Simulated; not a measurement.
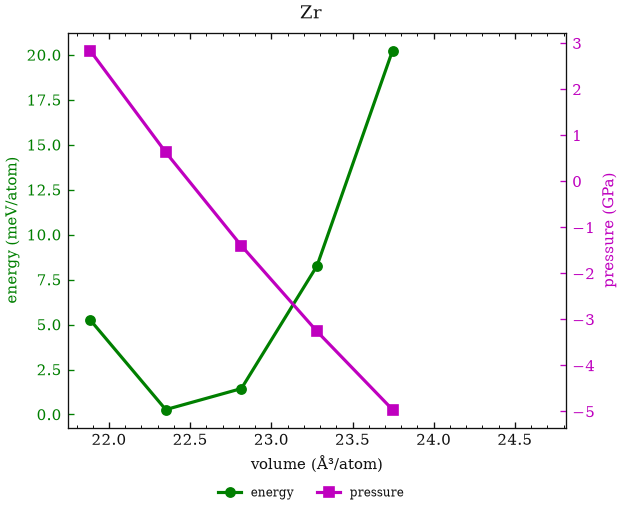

Plotted: energy and pressure against volume for Zr, space group P6_3/mmc (No. 194).

Cell as given: a = 3.232 Å, b = 3.232 Å, c = 5.147 Å, α = 90.00°, β = 90.00°, γ = 120.00°; 2 atoms.

Calculation: all-electron LAPW DFT, no spin polarisation; energies at scaled volumes of the given cell, shape and fractions fixed, counted from the fit's minimum, third-order Birch-Murnaghan fit. Level: PBEsol.

```json
{"setting": "k mesh", "value": "9×9×5"}
{"setting": "occupations", "value": "Fermi–Dirac"}
{"setting": "smearing width", "value": "0.05 eV"}
{"setting": "potentials", "value": "all electron LAPW, scalar relativistic"}
{"setting": "program settings", "value": "basis error eV/atom 0.0005"}
```

The points at volume 24.21 Å³/atom and 24.68 Å³/atom are left out of the plot. What values does the calculation give there?

```json
{"volume (Å³/atom)": "24.21", "energy (meV/atom)": "36.97", "pressure (GPa)": "-6.53"}
{"volume (Å³/atom)": "24.68", "energy (meV/atom)": "58.05", "pressure (GPa)": "-7.96"}
```

Caveats: shape and atomic fractions are frozen while scaling, which makes layered, chain and framework solids too stiff.

The PBEsol equation of state behind this (2 atoms in its input) took 48 s of wall time on one thread of Intel Xeon Platinum 8488C (Sapphire Rapids). The host was shared with other jobs. The program was a development build.
